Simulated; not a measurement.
## W_Ga in GaN (F-43m), charge −1

Wanted: the geometry of W_Ga at charge −1 in GaN (F-43m), and the states that it brings. We take a cell of 54 host atoms with 1 Ga taken out and 1 W put in.

Program: an electronic-structure code. Level of theory: plane-wave PAW DFT, r2SCAN; relaxation and single points of a defect supercell at fixed charge in a uniform background. Results are calculated unless marked as measured.

**1. Starting point**

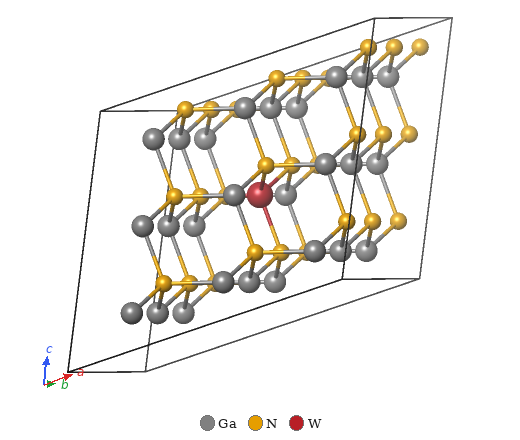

The starting structure, seen slightly off an axis (gallium grey, nitrogen orange, tungsten red).

The cell holds 54 atoms: 26 Ga, 27 N and 1 W. Cell: a = 9.542 Å, b = 9.542 Å, c = 9.542 Å, α = 60.0°, β = 60.0°, γ = 60.0°. It derives from GaN (space group F-43m). Nearest the centre at fractional (0.333, 0.667, 0.667): W35 at 0.00 Å, N30 at 1.95 Å, N18 at 1.95 Å, N34 at 1.95 Å, N36 at 1.95 Å, Ga33 at 3.18 Å, Ga17 at 3.18 Å, Ga29 at 3.18 Å. The cell carries charge −1.

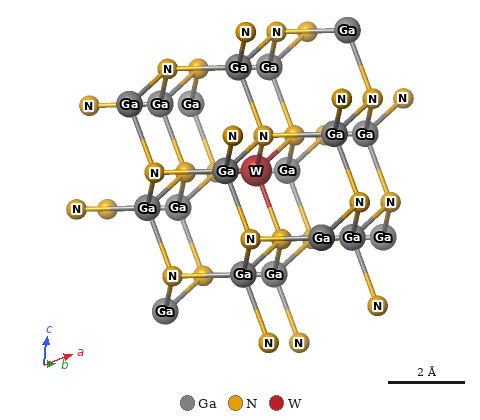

The atoms within 5 Å of the centre.

Structure file:

```xyz
54
Lattice="0.0000 6.7473 6.7473 6.7473 0.0000 6.7473 6.7473 6.7473 0.0000" Properties=species:S:1:pos:R:3 pbc="T T T"
Ga    0.0000    0.0000    0.0000
N     1.1245    1.1245    1.1245
Ga    2.2491    2.2491    0.0000
N     3.3736    3.3736    1.1245
Ga    4.4982    4.4982    0.0000
N     5.6227    5.6227    1.1245
Ga    2.2491    0.0000    2.2491
N     3.3736    1.1245    3.3736
Ga    4.4982    2.2491    2.2491
N     5.6227    3.3736    3.3736
Ga    6.7473    4.4982    2.2491
N     7.8718    5.6227    3.3736
Ga    4.4982    0.0000    4.4982
N     5.6227    1.1245    5.6227
Ga    6.7473    2.2491    4.4982
N     7.8718    3.3736    5.6227
Ga    8.9964    4.4982    4.4982
N    10.1209    5.6227    5.6227
Ga    0.0000    2.2491    2.2491
N     1.1245    3.3736    3.3736
Ga    2.2491    4.4982    2.2491
N     3.3736    5.6227    3.3736
Ga    4.4982    6.7473    2.2491
N     5.6227    7.8718    3.3736
Ga    2.2491    2.2491    4.4982
N     3.3736    3.3736    5.6227
Ga    4.4982    4.4982    4.4982
N     5.6227    5.6227    5.6227
Ga    6.7473    6.7473    4.4982
N     7.8718    7.8718    5.6227
Ga    4.4982    2.2491    6.7473
N     5.6227    3.3736    7.8718
Ga    6.7473    4.4982    6.7473
N     7.8718    5.6227    7.8718
W     8.9964    6.7473    6.7473
N    10.1209    7.8718    7.8718
Ga    0.0000    4.4982    4.4982
N     1.1245    5.6227    5.6227
Ga    2.2491    6.7473    4.4982
N     3.3736    7.8718    5.6227
Ga    4.4982    8.9964    4.4982
N     5.6227   10.1209    5.6227
Ga    2.2491    4.4982    6.7473
N     3.3736    5.6227    7.8718
Ga    4.4982    6.7473    6.7473
N     5.6227    7.8718    7.8718
Ga    6.7473    8.9964    6.7473
N     7.8718   10.1209    7.8718
Ga    4.4982    4.4982    8.9964
N     5.6227    5.6227   10.1209
Ga    6.7473    6.7473    8.9964
N     7.8718    7.8718   10.1209
Ga    8.9964    8.9964    8.9964
N    10.1209   10.1209   10.1209
```

The host's dielectric constants go in as inputs: 6.00 for the electrons alone, 10.56 with the ions, computed on the host (DFPT, PBEsol, on the r2SCAN cell), and a cell off the functional's own equilibrium shifts the ionic part.

The cell's shortest repeat is 9.5 Å.

**2. Relaxing the atoms, r2SCAN**

Each atom starts 0.05 Å or so off its site in a random direction: a symmetric start keeps its symmetry, and would miss off-centre moves and Jahn–Teller distortions. Forces are taken on a 2×2×2 shifted mesh. The cell holds 1 electron more than the neutral one, with a uniform background that keeps it neutral on the whole.

qm1.relax/input.yaml

```yaml
crystal:
  lattice:
    - [0.0, 6.74729083, 6.74729083]
    - [6.74729083, 0.0, 6.74729083]
    - [6.74729083, 6.74729083, 0.0]
  atoms:
    - { symbol: Ga, position: [0.0, 0.0, 0.0] }
    - { symbol: "N", position: [0.08333333, 0.08333333, 0.08333333] }
    - { symbol: Ga, position: [0.0, 0.0, 0.33333333] }
    - { symbol: "N", position: [0.08333333, 0.08333333, 0.41666667] }
    - { symbol: Ga, position: [0.0, 0.0, 0.66666667] }
    - { symbol: "N", position: [0.08333333, 0.08333333, 0.75] }
    - { symbol: Ga, position: [0.0, 0.33333333, 0.0] }
    - { symbol: "N", position: [0.08333333, 0.41666667, 0.08333333] }
    - { symbol: Ga, position: [0.0, 0.33333333, 0.33333333] }
    - { symbol: "N", position: [0.08333333, 0.41666667, 0.41666667] }
    - { symbol: Ga, position: [0.0, 0.33333333, 0.66666667] }
    - { symbol: "N", position: [0.08333333, 0.41666667, 0.75] }
    - { symbol: Ga, position: [0.0, 0.66666667, 0.0] }
    - { symbol: "N", position: [0.08333333, 0.75, 0.08333333] }
    - { symbol: Ga, position: [0.0, 0.66666667, 0.33333333] }
    - { symbol: "N", position: [0.08333333, 0.75, 0.41666667] }
    - { symbol: Ga, position: [0.0, 0.66666667, 0.66666667] }
    - { symbol: "N", position: [0.08333333, 0.75, 0.75] }
    - { symbol: Ga, position: [0.33333333, 0.0, 0.0] }
    - { symbol: "N", position: [0.41666667, 0.08333333, 0.08333333] }
    - { symbol: Ga, position: [0.33333333, 0.0, 0.33333333] }
    - { symbol: "N", position: [0.41666667, 0.08333333, 0.41666667] }
    - { symbol: Ga, position: [0.33333333, 0.0, 0.66666667] }
    - { symbol: "N", position: [0.41666667, 0.08333333, 0.75] }
    - { symbol: Ga, position: [0.33333333, 0.33333333, 0.0] }
    - { symbol: "N", position: [0.41666667, 0.41666667, 0.08333333] }
    - { symbol: Ga, position: [0.33333333, 0.33333333, 0.33333333] }
    - { symbol: "N", position: [0.41666667, 0.41666667, 0.41666667] }
    - { symbol: Ga, position: [0.33333333, 0.33333333, 0.66666667] }
    - { symbol: "N", position: [0.41666667, 0.41666667, 0.75] }
    - { symbol: Ga, position: [0.33333333, 0.66666667, 0.0] }
    - { symbol: "N", position: [0.41666667, 0.75, 0.08333333] }
    - { symbol: Ga, position: [0.33333333, 0.66666667, 0.33333333] }
    - { symbol: "N", position: [0.41666667, 0.75, 0.41666667] }
    - { symbol: W, position: [0.33333333, 0.66666667, 0.66666667] }
    - { symbol: "N", position: [0.41666667, 0.75, 0.75] }
    - { symbol: Ga, position: [0.66666667, 0.0, 0.0] }
    - { symbol: "N", position: [0.75, 0.08333333, 0.08333333] }
    - { symbol: Ga, position: [0.66666667, 0.0, 0.33333333] }
    - { symbol: "N", position: [0.75, 0.08333333, 0.41666667] }
    - { symbol: Ga, position: [0.66666667, 0.0, 0.66666667] }
    - { symbol: "N", position: [0.75, 0.08333333, 0.75] }
    - { symbol: Ga, position: [0.66666667, 0.33333333, 0.0] }
    - { symbol: "N", position: [0.75, 0.41666667, 0.08333333] }
    - { symbol: Ga, position: [0.66666667, 0.33333333, 0.33333333] }
    - { symbol: "N", position: [0.75, 0.41666667, 0.41666667] }
    - { symbol: Ga, position: [0.66666667, 0.33333333, 0.66666667] }
    - { symbol: "N", position: [0.75, 0.41666667, 0.75] }
    - { symbol: Ga, position: [0.66666667, 0.66666667, 0.0] }
    - { symbol: "N", position: [0.75, 0.75, 0.08333333] }
    - { symbol: Ga, position: [0.66666667, 0.66666667, 0.33333333] }
    - { symbol: "N", position: [0.75, 0.75, 0.41666667] }
    - { symbol: Ga, position: [0.66666667, 0.66666667, 0.66666667] }
    - { symbol: "N", position: [0.75, 0.75, 0.75] }
  host:
    repeats: [3, 3, 3]
    atoms:
      - { symbol: Ga, position: [0.0, 0.0, 0.0] }
      - { symbol: "N", position: [0.25, 0.25, 0.25] }
total_charge: -1
basis:
  ecutwfc: 500
  xc_grid: 2
hamiltonian:
  xc: r2scan
  pseudopotentials: { kind: paw, paw: { folder: soft_1 } }
kpoints:
  mp_grid: { grid: [2, 2, 2], shift: [0.5, 0.5, 0.5] }
scf:
  occupations: { method: fixed }
  max_iter: 100
output:
  forces: true
  charged_corrections:
    epsilon: 6.0
    static_epsilon: 10.56
    defect_position: [0.333333, 0.666667, 0.666667]
relax:
  f_tol: 0.02
  max_steps: 80
  random_displacement: { amplitude: 0.05, seed: 3648 }
checkpoint:
  write: "../qm1.relax.run"
  compress: false
  write_wavefunctions: true
  write_every: 100000
```

The run is started by

```bash
$ dft run input.yaml --threads 4 --pin off --max-ram 15073MiB --backend cpu --events-out ev --progress --plain --runs-dir out
```

Numbers of over 12 decimals in the logs are rounded to 6 here.

Log:

```text
[... repeated set-up lines and file paths are left out, and long positions are rounded to six places ...]
Engine: dft, aarch64-unknown-linux-gnu
Pseudopotentials: kind: paw
Pseudopotential: Ga, paw, valence charge 13, recommended cutoff 500 eV (meta_gga), soft_1/Ga.paw
Pseudopotential: N, paw, valence charge 5, recommended cutoff 500 eV (meta_gga), soft_1/N.paw
Pseudopotential: W, paw, valence charge 14, recommended cutoff 500 eV (meta_gga), soft_1/W.paw
Functional definition: r2SCAN
  parameter k0 = 0.174
  parameter k1 = 0.065
  parameter a1 = 4.9479
  exchange = r2scan_x(k0 = k0, k1 = k1, a1 = a1)
  correlation = r2scan_c
Crystal: 54 atoms, lattice volume = 614.353 Å³
Basis set: ecut = 500 eV, 15593 PW (Γ), exchange–correlation on 144×144×144 points (8 copies of the dense FFT grid, shifted against one another)
Bands: 298, of which v1, the nominal top of the filled ones, is band 244 counted from 1 (243 counted from 0)
Symmetry: 1 space group operations
k-points: 4 of 8 (time reversal used)
Non-local potential: Ga, projectors of the file, l = 0: 2, l = 1: 2, l = 2: 3, l = 3: 1
Non-local potential: N, projectors of the file, l = 0: 2, l = 1: 2, l = 2: 1
Non-local potential: W, projectors of the file, l = 0: 3, l = 1: 2, l = 2: 2, l = 3: 1
PAW form: soft (Blöchl's): semilocal exchange-correlation on the pseudo side does not see the compensation charge
PAW frozen core: Ga, regenerated for the run's functional (the file was generated under x = pbe(κ = 0.804, μ = 0.219515), c = pbe(β = 0.066725))
PAW frozen core: N, regenerated for the run's functional (the file was generated under x = pbe(κ = 0.804, μ = 0.219515), c = pbe(β = 0.066725))
PAW frozen core: W, regenerated for the run's functional (the file was generated under x = pbe(κ = 0.804, μ = 0.219515), c = pbe(β = 0.066725))
PAW one-centre angular grid: Ga, 590 points (default); XC on 160 Gauss nodes
PAW one-centre angular grid: N, 302 points (default); XC on 160 Gauss nodes
PAW one-centre angular grid: W, 590 points (default); XC on 160 Gauss nodes
Initial density: superposition of atomic densities (chi_scale 0.1, normalization cell, long waves kept (reshape's long-wave potential 0.17 eV rms))
Initial wavefunctions: pseudopotential atomic-orbital guess
Functional: x = r2scan, c = r2scan; τ floored in thin density (d = 2e-4 eV/Å³)
SCF iter   1: F=—  HF=-119365.777594 eV  |F-HF|=—  |Δ(HF+E_count)|=         —  Δρ=1.18e-1  dr2=1.06e2  dr2_τ=9.47e0  ethr=3.10e-3  ⟨swp⟩=4.2  Hψ=3167  notcnv=0  defer=207
preconditioner: auto → Resta (q_TF=auto, 2.626 Å⁻¹)  ε∞=4.5  [insulator: Δε(μ)=0.018 eV  Ē_g=17.508 eV  n_scr=168 (ndim 8)  ℏωp=32.8 eV  f_vac=0.000  ε∞_Penn≈4.5]
SCF iter   2: F=—  HF=-119352.563802 eV  |F-HF|=—  |Δ(HF+E_count)|=    1.32e1  Δρ=6.41e-2  dr2=3.15e1  dr2_τ=5.80e0  ethr=3.10e-3  ⟨swp⟩=3.0  Hψ=2317  notcnv=0  defer=203
SCF iter   3: F=—  HF=-119350.507910 eV  |F-HF|=—  |Δ(HF+E_count)|=    2.06e0  Δρ=3.41e-2  dr2=8.24e0  dr2_τ=1.20e0  ethr=3.10e-3  ⟨swp⟩=3.0  Hψ=2314  notcnv=0  defer=207
SCF iter   4: F=—  HF=-119350.800508 eV  |F-HF|=—  |Δ(HF+E_count)|=   2.93e-1  Δρ=1.88e-2  dr2=3.10e0  dr2_τ=2.78e-1  ethr=1.69e-3  ⟨swp⟩=2.2  Hψ=1369  notcnv=0  defer=204
SCF iter   5: F=—  HF=-119350.540954 eV  |F-HF|=—  |Δ(HF+E_count)|=   2.60e-1  Δρ=9.71e-3  dr2=5.29e-1  dr2_τ=2.73e-2  ethr=6.36e-4  ⟨swp⟩=2.0  Hψ=1319  notcnv=0  defer=208
SCF iter   6: F=—  HF=-119350.551490 eV  |F-HF|=—  |Δ(HF+E_count)|=   1.05e-2  Δρ=6.01e-3  dr2=5.04e-1  dr2_τ=3.08e-2  ethr=1.08e-4  ⟨swp⟩=3.0  Hψ=1987  notcnv=0  defer=208
SCF iter   7: F=—  HF=-119350.549392 eV  |F-HF|=—  |Δ(HF+E_count)|=   2.10e-3  Δρ=3.50e-3  dr2=8.25e-2  dr2_τ=1.03e-2  ethr=1.03e-4  ⟨swp⟩=2.2  Hψ=1163  notcnv=0  defer=208
SCF iter   8: F=—  HF=-119350.549508 eV  |F-HF|=—  |Δ(HF+E_count)|=   1.16e-4  Δρ=2.47e-3  dr2=2.53e-2  dr2_τ=6.51e-4  ethr=1.69e-5  ⟨swp⟩=2.0  Hψ=1166  notcnv=0  defer=208
SCF iter   9: F=—  HF=-119350.550221 eV  |F-HF|=—  |Δ(HF+E_count)|=   7.14e-4  Δρ=2.02e-3  dr2=4.29e-2  dr2_τ=1.94e-3  ethr=5.19e-6  ⟨swp⟩=2.2  Hψ=1017  notcnv=0  defer=208
SCF iter  10: F=—  HF=-119350.548596 eV  |F-HF|=—  |Δ(HF+E_count)|=   1.62e-3  Δρ=1.23e-3  dr2=1.50e-2  dr2_τ=2.33e-4  ethr=5.19e-6  ⟨swp⟩=2.0  Hψ=1015  notcnv=0  defer=208
SCF iter  11: F=—  HF=-119350.547821 eV  |F-HF|=—  |Δ(HF+E_count)|=   7.76e-4  Δρ=7.83e-4  dr2=3.20e-3  dr2_τ=1.81e-4  ethr=3.07e-6  ⟨swp⟩=2.0  Hψ=1009  notcnv=0  defer=199
SCF iter  12: F=—  HF=-119350.547614 eV  |F-HF|=—  |Δ(HF+E_count)|=   2.07e-4  Δρ=4.22e-4  dr2=1.81e-3  dr2_τ=7.96e-5  ethr=6.56e-7  ⟨swp⟩=1.5  Hψ=1145  notcnv=0  defer=192
SCF iter  13: F=—  HF=-119350.547522 eV  |F-HF|=—  |Δ(HF+E_count)|=   9.17e-5  Δρ=7.07e-5  dr2=3.27e-5  dr2_τ=2.02e-6  ethr=3.70e-7  ⟨swp⟩=2.0  Hψ=1976  notcnv=0  defer=194
SCF iter  14: F=-119350.547520 eV  HF=-119350.547522 eV  |F-HF|=1.21e-6  |Δ(HF+E_count)|=   2.68e-7  Δρ=3.89e-5  dr2=6.27e-6  dr2_τ=5.89e-7  ethr=2.05e-9  ⟨swp⟩=4.0  Hψ=3892  notcnv=0
SCF 1 converged in 14 iterations: F = -119350.547520 eV  dr2 = 6.27e-6
  greatest PAW one-centre occupation: 1.000 electrons in one spin orbital (limit 2), on the W atom at site 34 (counted from 0), in its partial waves of l = 0
[...]
relax step  10: F+E_penalty+E_count = -119352.38068831 eV  Δ(F+E_penalty+E_count) = -1.206e-2 eV  max|allowed force component| = 1.697e-1 eV/Å  Δτ_max = 0.0388 Å  (7 SCF iters, dr2 threshold 2.56e-6 eV, accepted)
relax step  11: F+E_penalty+E_count = -119352.38845438 eV  Δ(F+E_penalty+E_count) = -7.766e-3 eV  max|allowed force component| = 8.584e-2 eV/Å  Δτ_max = 0.0596 Å  (6 SCF iters, dr2 threshold 2.02e-5 eV, accepted)
relax step  12: F+E_penalty+E_count = -119352.38933062 eV  Δ(F+E_penalty+E_count) = -8.762e-4 eV  max|allowed force component| = 6.571e-2 eV/Å  Δτ_max = 0.0363 Å  (7 SCF iters, dr2 threshold 1.88e-6 eV, accepted)
relax step  13: F+E_penalty+E_count = -119352.39144943 eV  Δ(F+E_penalty+E_count) = -2.119e-3 eV  max|allowed force component| = 1.822e-2 eV/Å  Δτ_max = 0.0069 Å  (6 SCF iters, dr2 threshold 1.10e-6 eV, accepted)
[...]
relax step  14: F+E_penalty+E_count = -119352.39144962 eV  Δ(F+E_penalty+E_count) = -1.865e-7 eV  max|allowed force component| = 1.826e-2 eV/Å  Δτ_max = 0.0000 Å  (2 SCF iters, accepted)
NSCF: frozen V_eff on 4 k-points
the band table was solved once a step of the walk had ended and its energy, with any forces and stress, was formed, with the checks that follow a solve (4541 applications of the Hamiltonian). They found nothing against the state; [...]
iter 1 solved again at ethr=1.29e-11 eV; its pass at ethr=3.10e-3 eV (dr2=6.28e-8 eV) is discarded
SCF iter   1: F=—  HF=-119352.391450 eV  |F-HF|=—  |Δ(HF+E_count)|=         —  Δρ=2.71e-6  dr2=6.28e-8  dr2_τ=1.60e-8  ethr=1.29e-11  ⟨swp⟩=1.0  Hψ=3312  notcnv=0
SCF iter   2: F=-119352.391450 eV  HF=-119352.391450 eV  |F-HF|=7.12e-9  |Δ(HF+E_count)|=   1.45e-8  Δρ=1.66e-6  dr2=2.09e-8  dr2_τ=1.68e-9  ethr=1.29e-11  ⟨swp⟩=3.0  Hψ=3160  notcnv=0
SCF 15 converged in 2 iterations: F = -119352.391450 eV  dr2 = 2.09e-8
NSCF: frozen V_eff on 4 k-points
the band table was solved once a step of the walk had ended and its energy, with any forces and stress, was formed, with the checks that follow a solve (3558 applications of the Hamiltonian). They found nothing against the state; [...]
SCF converged after 2 iterations
Free energy (F): -119352.391450 eV
Harris-Foulkes:  -119352.391450 eV  (|F-HF|=7.12e-9)
Internal energy: -119352.391450 eV  (E = F + TS)
E sigma→0 (E₀):  -119352.391450 eV
Fermi energy:    12.502759 eV
--- Per-component energies (eV) ---
  E_band       = -503.361211
  E_kinetic    = 6831.114120
  E_local      = -37627.445160  (includes V_loc(G=0)·N_el)
  E_nonlocal   = -1364.858944
  E_hartree    = 23690.574772
  E_xc         = -3334.006507
  E_vxc        = -3994.453248  (∫ρ·V_xc dr)
  E_paw        = -64415.609819  (= ΣΔE_a)
  E_vpaw       = -11946.483638  (= ΣTr[D̂ρ^β])
  E_aug_tail   = 0.000607  (compensation charges beyond the density's cutoff)
  E_vtau       = 217.615292  (kinetic-family band-sum trace: ∫τ·v_τ [+ j·A + Jᵃ·Aᵃ] dr)
  E_ewald      = -43113.794415
  E_core_change = -18.366102  (= ΣΔE_core)
  E_smearing   = -0.000000  (= −TS)
  E_closure    = 0.000000  (closes the sum)
  E_deformation_potential = -18.380687  (in the stress; not in F)
  Σ components = -119352.391450   (vs F -119352.391450, Δ=0.00e0)
--- Forces (eV/Å), atoms counted from 1 ---
  atom   1  Ga     0.00645956     0.00140187     0.00067030
  atom   2  N     -0.00288139     0.00256300     0.00122598
  [... 14 atoms left out ...]
  atom  17  Ga    -0.00972692     0.00128533     0.00704897
  atom  18  N      0.00848369    -0.00395254    -0.01226362
  [... 6 atoms left out ...]
  atom  25  Ga    -0.01278974     0.00232879    -0.00429577
  [... 3 atoms left out ...]
  atom  29  Ga     0.00376657     0.00044705     0.00631928
  atom  30  N     -0.00365416    -0.00149375    -0.00001840
  [... 2 atoms left out ...]
  atom  33  Ga     0.01737626     0.00522447    -0.00783275
  atom  34  N     -0.01631311    -0.01428213     0.01822365
  atom  35  W      0.01678643     0.01648410    -0.01336634
  atom  36  N     -0.00898873    -0.00474610    -0.00265142
  [... 10 atoms left out ...]
  atom  47  Ga     0.00905490    -0.00703477    -0.00117450
  [... 7 atoms left out ...]
  max |Σ_I F_I| component: 4.69e-3 eV/Å
--- Charged-cell corrections in eV (Makov–Payne, q = -1.000 e, ε = 10.560) ---
  F (periodic)     = -119352.391450  (uncorrected; the corrections below are reported, never added to it)
  E_corr1          = +0.231646  (monopole, q²α_M/2εL)
  F Makov-Payne    = -119352.159804  (F + E_corr1; no measured alignment; for a localised charge, not one spread in a band: unchecked)
  no potential alignment in this run, which stands beside a crystal: run the host's input off dft write-host-input, and read the two finished runs by dft place-levels (neither reads a slab, a wire or a sheet, whose cell leaves a vacuum)
--- Band table (eV) ---
  k-point 0: bands = ["-63.9822", "-28.3680", "-27.6184", "-27.1794", [... 290 left out ...] "18.9878", "19.0844", "19.2043", "19.3211"]
  k-point 1: bands = ["-63.9822", "-28.3680", "-27.6184", "-27.1794", [... 290 left out ...] "18.7401", "18.8848", "19.0703", "19.1868"]
  [... further k-points left out ...]
--- Relaxed structure (14 steps of the walk, 13 accepted, 0 SCFs on fresh bases) ---
  F+E_penalty+E_count = -119352.39144962 eV   max|allowed force component| = 1.826e-2 eV/Å
  atoms:
    - { symbol: Ga, position: [-0.000183, -0.000687, 0.001999] }
    - { symbol: N, position: [0.085741, 0.082187, 0.081824] }
    [... 14 atoms left out ...]
    - { symbol: Ga, position: [-0.006078, 0.664035, 0.659780] }
    - { symbol: N, position: [0.056299, 0.768206, 0.739350] }
    [... 6 atoms left out ...]
    - { symbol: Ga, position: [0.330738, 0.339107, -0.002318] }
    [... 3 atoms left out ...]
    - { symbol: Ga, position: [0.334368, 0.332402, 0.662883] }
    - { symbol: N, position: [0.418577, 0.410395, 0.747308] }
    [... 2 atoms left out ...]
    - { symbol: Ga, position: [0.340141, 0.665419, 0.335143] }
    - { symbol: N, position: [0.429708, 0.745154, 0.412050] }
    - { symbol: W, position: [0.286013, 0.667771, 0.711257] }
    - { symbol: N, position: [0.418736, 0.755684, 0.747498] }
    [... 10 atoms left out ...]
    - { symbol: Ga, position: [0.664837, 0.336170, 0.661833] }
    [... 7 atoms left out ...]
```

Elapsed: 13 min, on 4 threads of Arm Neoverse V2, shared host; peak memory 5.3 GiB.

(Part 1 of 2 ends here.)

[Logs are printed without paths, hosts, clocks, repeated set-up lines and the standing remarks that a program may print on its own settings, such as how far it seeks lower states.]

[Hosts, paths, dates, database ids (printed as entryN), source tags and the programs' standing remarks are cut or masked in the printed files.]

[A defect's name tells the site on which it was built; relaxed atoms can leave that site.]

[For some hosts the program warned that the k-mesh of the response run may be too coarse for force constants and the static dielectric constant; such warnings are not shown here.]
